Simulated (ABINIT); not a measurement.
## ZrO2 (Fm-3m): how ε∞ follows the gap

The empty bands of ZrO2 (Fm-3m) are shifted up rigidly by Δ, and ε∞ is computed for each shift.

Cell: a, b, c = 3.585, 3.585, 3.585 Å (primitive vectors), 3 atoms.

Method: ABINIT 10.8.3, LDA, independent particles, k-mesh 11×11×11, Lorentzian half width 0.04 eV.

Launch of the response step: `optic optic.abi`. The series took 55 s in all, its band step included, on 4 threads of Arm Neoverse V2, with other jobs on the host.

| Δ (eV) | ε∞ |
| --- | --- |
| 0.00 | ? |
| 0.40 | 5.626 |
| 0.80 | 5.411 |
| 1.20 | 5.218 |
| 1.60 | 5.043 |
| 2.00 | 4.883 |

With one effective transition at E₀ and fixed dipole strength, ε∞ − 1 = A/(E₀ + Δ), so 1/(ε∞ − 1) is linear in Δ.

Working, on the rows shown:

| x = Δ (eV) | y = 1/(ε∞ − 1) |
| --- | --- |
| 0.4 | 0.216169 |
| 0.8 | 0.226706 |
| 1.2 | 0.237079 |
| 1.6 | 0.247341 |
| 2 | 0.257533 |

Means: x̄ = 1.2, ȳ = 0.23697. Σ(x − x̄)(y − ȳ) = 0.04134, Σ(x − x̄)² = 1.6. Slope = 0.04134 / 1.6 = 0.02584; intercept = ȳ − slope · x̄ = 0.20596. Turned back into ε∞, the line misses the rows shown by at most 0.0026.

Q: Predict the last column of the withheld row from the fit.

A: At x = 0 the line gives y = 0.20596, that is 5.855. The run gave 5.866, so the extrapolation is off by 0.011, 1.1 % of the range in the table.

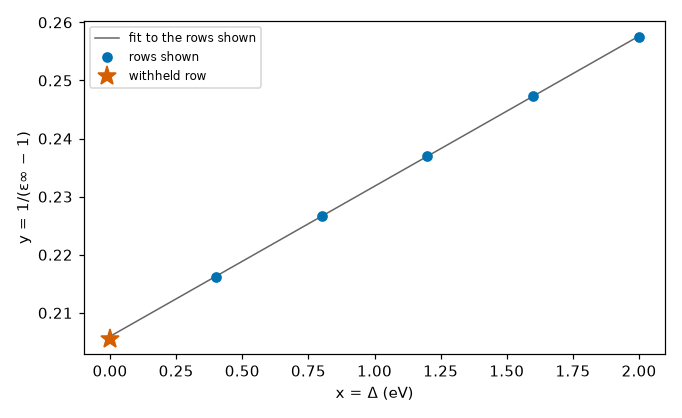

Refitted with all rows, the slope is 0.026 and the intercept 0.20572. These give E₀ = intercept/slope = 7.9 eV, far above the least direct gap of 3.82 eV: most of the screening comes from transitions well over the edge. Over the first step ε∞ falls by 10 % per eV. The cell comes from an older database entry, whose edges can be off by a per cent or so. Excitons are left out and so are local fields; LDA gaps are as a rule too small. The values come from a sum over the points of one k-mesh and carry its error, which grows as the direct gap shrinks. Spin-orbit coupling is left out.
